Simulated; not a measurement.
# How CaO expands on heating

Lime (CaO) in the cubic space group Fm3̄m, a = 4.831 Å. Computed with PBE phonons in the quasi-harmonic approximation.

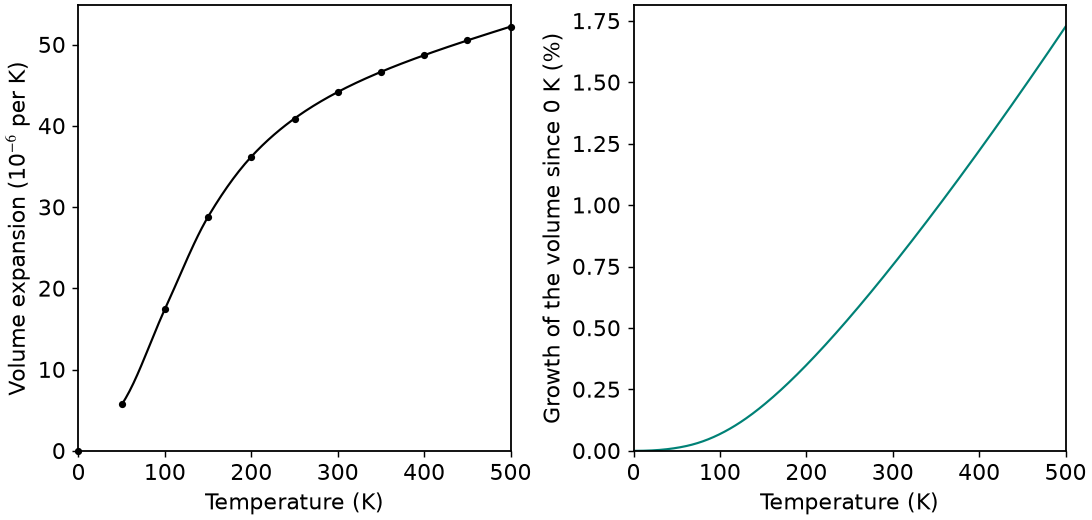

At 300 K the volume grows by 44.2 × 10⁻⁶ per kelvin, which is 14.7 × 10⁻⁶ for a length. From 0 to 500 K the volume grows by 1.73 % in all. These are quasi-harmonic values: phonons at several volumes, no other anharmonic effects.

Measured cost of this study's runs, whether or not they are used above (unnamed code, PBE, CaO, 2 atoms, k-mesh 8×8×8), all on 4 threads of Arm Neoverse V1, shared host:

| run | cutoff | q-mesh | wall time |
| --- | --- | --- | --- |
| cell relaxation | 420 eV | – | 2.3 s |
| DFPT phonons and thermal expansion | 487.2 eV | 4×4×4 | 7.3 min |
